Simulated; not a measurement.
# The crystal structure of Li₃In

Li₃In, cubic, space group Fm3̄m (No. 225); a = 6.444 Å. This is the relaxed structure, by LDA.

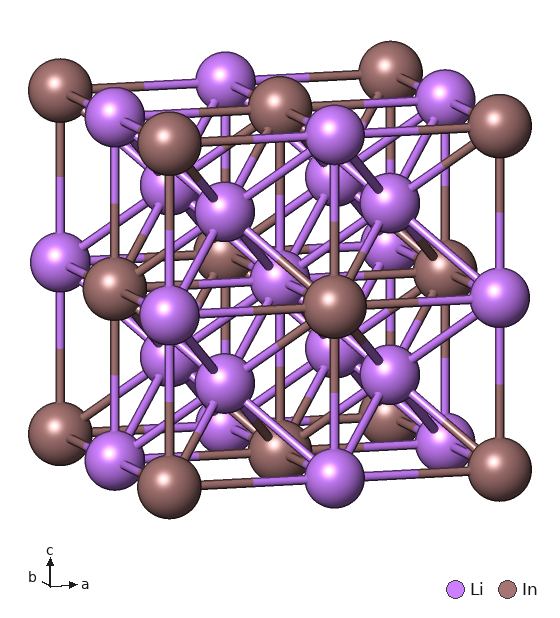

The picture shows more atoms than one cell owns: a corner is shared by eight cells, an edge by four and a face by two. That gives:

| element | place | drawn | share of each | atoms |
| --- | --- | --- | --- | --- |
| Li | on an edge | 12 | 1/4 | 3 |
| Li | inside | 9 | 1 | 9 |
| In | at a corner | 8 | 1/8 | 1 |
| In | on a face | 6 | 1/2 | 3 |

So the cell holds 12 Li and 4 In, which is four formula units of Li₃In.

Its volume is 267.58 Å³ and the atoms in it weigh 542.55 u, so the density is 542.55 × 1.6605 / 267.58 = 3.37 g/cm³.

The structure is taken as given: this run doesn't tell whether it is the form that the compound takes at room conditions.

Run time: 6.8 s on 1 thread of Intel Xeon Platinum 8488C (Sapphire Rapids), shared host (cell relaxation, LDA, Li3In, 4 atoms, k-mesh 10×10×10, cutoff 420 eV).
